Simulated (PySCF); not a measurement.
**Run report: CH7B2FSi, single-point calculation**

The run: single-point calculation of CH7B2FSi. Method and program: RPA (PBE0)/6-31+G*, RKS (PySCF 2.14.0).

The geometry comes from this level: PBE0-D4/def2-TZVP.

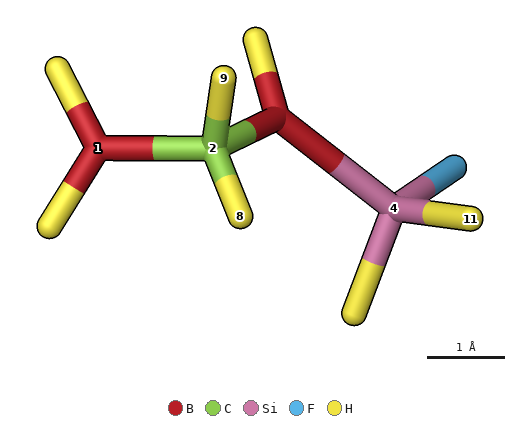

*The input geometry (stick view, seen at a tilt; atoms are numbered from 1 in the order of the input).*

Bond lengths as drawn: B–C 1.55 to 1.56 Å, B–H 1.20 Å, B–Si 2.01 Å, C–H 1.09 to 1.11 Å, F–Si 1.61 Å and H–Si 1.49 Å.

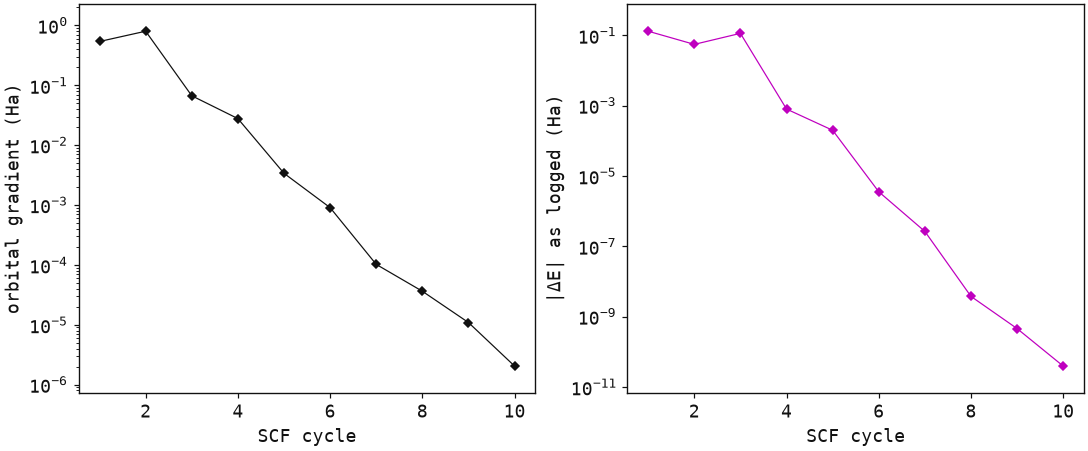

*Convergence of the self-consistent field: orbital gradient and size of the energy change against the SCF cycle.*

The residual falls almost steadily, with no more than small rises.

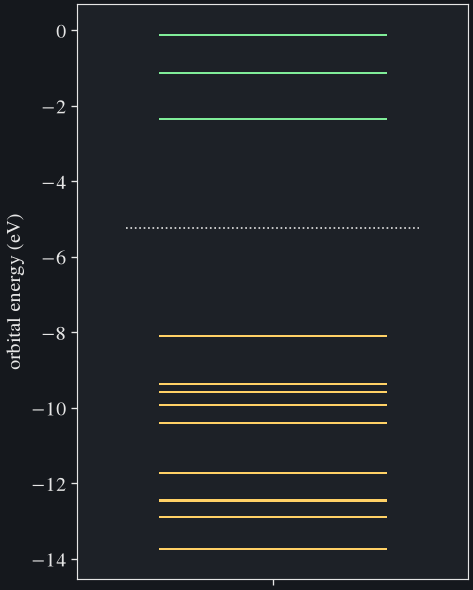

*Orbital energies near the frontier (SCF reference); the dotted line parts filled from empty levels, and levels within 0.02 eV of each other stand side by side.*

Highest filled −8.10 eV, lowest empty −2.36 eV, 5.74 eV apart.

The input and output of the run follow.

**Input (job.py)**
```python
from pyscf import gto, dft
from pyscf.gw.rpa import RPA

system = gto.M(
    atom='''
B       -0.096800       1.580400       1.453500
C        0.294300       0.130800       1.074300
B        0.540500       0.076900      -0.461800
Si      -0.419900      -1.308700      -1.552200
F       -0.070700      -1.264600      -3.120400
H       -1.195800       1.841100       1.848600
H        0.699900       2.462200       1.316500
H       -0.342600      -0.657200       1.476800
H        1.338400       0.021300       1.425400
H        1.303700       0.861800      -0.948600
H       -0.080300      -2.673800      -1.059300
H       -1.893800      -1.125500      -1.418800
''',
    verbose=4,
    max_memory=1860,
    basis='6-31+g*',
    charge=0,
)

mf = dft.RKS(system)
mf.xc = 'pbe0'
mf.grids.level = 4
mf.conv_tol = 1e-10
mf.kernel()
if not mf.converged:
    mf = mf.newton().run(mf.mo_coeff, mf.mo_occ)

rpa = RPA(mf, frozen=9)
rpa.kernel()
e_exx = mf.to_hf().energy_tot(mf.make_rdm1())
e_final = e_exx + rpa.e_corr
print(f'total energy: {e_final:.8f} hartree')
```

Launch command:
```bash
OMP_NUM_THREADS=1 python job.py
```

**The program's output**
```
PySCF version 2.14.0

[INPUT] num. atoms = 12
[INPUT] num. electrons = 46
[INPUT] charge = 0
[INPUT] spin (= nelec alpha-beta = 2S) = 0
[INPUT] symmetry False subgroup None
[INPUT] Mole.unit = angstrom
[INPUT] Symbol           X                Y                Z      unit          X                Y                Z       unit  Magmom
[INPUT]  1 B     -0.096800000000   1.580400000000   1.453500000000 AA   -0.182925488858   2.986523167263   2.746716922055 Bohr   0.0
[INPUT]  2 C      0.294300000000   0.130800000000   1.074300000000 AA    0.556146398459   0.247176177093   2.030132775620 Bohr   0.0
[INPUT]  3 B      0.540500000000   0.076900000000  -0.461800000000 AA    1.021396970327   0.145319938979  -0.872675524324 Bohr   0.0
[INPUT]  4 Si    -0.419900000000  -1.308700000000  -1.552200000000 AA   -0.793495999705  -2.473084579218  -2.933232890550 Bohr   0.0
[INPUT]  5 F     -0.070700000000  -1.264600000000  -3.120400000000 AA   -0.133603637007  -2.389747657125  -5.896701399093 Bohr   0.0
[INPUT]  6 H     -1.195800000000   1.841100000000   1.848600000000 AA   -2.259734499755   3.479174767937   3.493347713871 Bohr   0.0
[INPUT]  7 H      0.699900000000   2.462200000000   1.316500000000 AA    1.322619314583   4.652883663904   2.487824442990 Bohr   0.0
[INPUT]  8 H     -0.342600000000  -0.657200000000   1.476800000000 AA   -0.647420170276  -1.241928009064   2.790747540758 Bohr   0.0
[INPUT]  9 H      1.338400000000   0.021300000000   1.425400000000 AA    2.529209445118   0.040251166453   2.693615617955 Bohr   0.0
[INPUT] 10 H      1.303700000000   0.861800000000  -0.948600000000 AA    2.463635948595   1.628565974150  -1.792594201762 Bohr   0.0
[INPUT] 11 H     -0.080300000000  -2.673800000000  -1.059300000000 AA   -0.151745007803  -5.052749711862  -2.001786883752 Bohr   0.0
[INPUT] 12 H     -1.893800000000  -1.125500000000  -1.418800000000 AA   -3.578763334701  -2.126886753198  -2.681143425533 Bohr   0.0

nuclear repulsion = 188.639089465009
number of shells = 56
number of NR pGTOs = 207
number of NR cGTOs = 108
basis = 6-31+g*
ecp = {}

******** <class 'pyscf.dft.rks.RKS'> ********
method = RKS
initial guess = minao
damping factor = 0
level_shift factor = 0
DIIS = <class 'pyscf.scf.diis.CDIIS'>
diis_start_cycle = 1
diis_space = 8
diis_damp = 0
SCF conv_tol = 1e-10
SCF conv_tol_grad = None
SCF max_cycles = 50
direct_scf = True
direct_scf_tol = 1e-13
XC library pyscf.dft.libxc version 7.0.0
    S. Lehtola, C. Steigemann, M. J.T. Oliveira, and M. A.L. Marques.,  SoftwareX 7, 1–5 (2018)
XC functionals = pbe0
radial grids:
    Treutler-Ahlrichs [JCP 102, 346 (1995); DOI:10.1063/1.469408] (M4) radial grids

becke partition: Becke, JCP 88, 2547 (1988); DOI:10.1063/1.454033
pruning grids: <function nwchem_prune>
grids dens level: 4
symmetrized grids: False
atomic radii adjust function: <function treutler_atomic_radii_adjust>
small_rho_cutoff = 0
Set gradient conv threshold to 1e-05
Initial guess from minao.
tot grids = 252528
init E= -481.071431518276
  HOMO = -0.30509961876389  LUMO = -0.136843869698884  gap/eV = 4.57847
cycle= 1 E= -480.941265806115  delta_E= 0.13  |g|= 0.54  |ddm|= 2.89
  HOMO = -0.266002876913327  LUMO = -0.0742170087322958  gap/eV = 5.21876
cycle= 2 E= -480.886406205026  delta_E= 0.0549  |g|= 0.802  |ddm|= 1.16
  HOMO = -0.293615782041546  LUMO = -0.0830992391286411  gap/eV = 5.72845
cycle= 3 E= -480.999433887984  delta_E= -0.113  |g|= 0.0669  |ddm|= 0.641
  HOMO = -0.298387528711657  LUMO = -0.088677468833581  gap/eV = 5.70650
cycle= 4 E= -481.000228535261  delta_E= -0.000795  |g|= 0.0278  |ddm|= 0.0997
  HOMO = -0.297460717110945  LUMO = -0.0868873804111656  gap/eV = 5.72999
cycle= 5 E= -481.000426748065  delta_E= -0.000198  |g|= 0.00339  |ddm|= 0.0359
  HOMO = -0.297473778696969  LUMO = -0.0867186809407126  gap/eV = 5.73494
cycle= 6 E= -481.00043027677  delta_E= -3.53e-06  |g|= 0.000905  |ddm|= 0.00637
  HOMO = -0.297528084448495  LUMO = -0.0868284637572878  gap/eV = 5.73343
cycle= 7 E= -481.000430539755  delta_E= -2.63e-07  |g|= 0.000102  |ddm|= 0.00173
  HOMO = -0.297499750420688  LUMO = -0.0868013847721905  gap/eV = 5.73339
cycle= 8 E= -481.000430543483  delta_E= -3.73e-09  |g|= 3.63e-05  |ddm|= 0.000246
  HOMO = -0.297507620593986  LUMO = -0.0868060519266067  gap/eV = 5.73348
cycle= 9 E= -481.000430543936  delta_E= -4.53e-10  |g|= 1.09e-05  |ddm|= 7.88e-05
  HOMO = -0.29750712544233  LUMO = -0.0868057449563113  gap/eV = 5.73348
cycle= 10 E= -481.000430543974  delta_E= -3.89e-11  |g|= 2.04e-06  |ddm|= 1.84e-05
  HOMO = -0.29750697466017  LUMO = -0.0868056336135767  gap/eV = 5.73348
Extra cycle  E= -481.000430543975  delta_E= -9.09e-13  |g|= 1.72e-06  |ddm|= 6.1e-06
converged SCF energy = -481.000430543975
Default auxbasis heavyaug-cc-pvdz-ri is used for B 6-31+g*
Default auxbasis heavyaug-cc-pvdz-ri is used for Si 6-31+g*
Default auxbasis heavyaug-cc-pvdz-ri is used for H 6-31+g*
Default auxbasis heavyaug-cc-pvdz-ri is used for F 6-31+g*
Default auxbasis heavyaug-cc-pvdz-ri is used for C 6-31+g*

******** <class 'pyscf.gw.rpa.RPA'> ********
method = RPA
nocc = 14  nmo = 99
frozen orbitals = 9
mem_avail = 1567.57  mem_blk = 0.09  auxlen = 478

******** <class 'pyscf.df.df.DF'> ********
auxbasis = auxmol.basis = {'B': 'heavyaug-cc-pvdz-ri', 'Si': 'heavyaug-cc-pvdz-ri', 'H': 'heavyaug-cc-pvdz-ri', 'F': 'heavyaug-cc-pvdz-ri', 'C': 'heavyaug-cc-pvdz-ri'}
Lowest orbital energy difference:  2.1070e-01
E(RPA) = -480.486205116627  E_corr = -0.816705171999189  E_hf = -479.669499944628
total energy: -480.48364553 hartree
```

**Summary**

- outcome: converged
- total energy: −480.483646 hartree
- SCF energy: −481.000431 hartree
- correlation energy: −0.816705 hartree
- basis functions: 108
- HOMO of the SCF reference: −8.10 eV
- LUMO of the SCF reference: −2.36 eV
- hardware: 1 thread of Intel Xeon @ 2.50GHz (Skylake/Cascade Lake), 192 GiB of memory available, shared host
- wall time: 30 s
- peak memory: 0.57 GiB
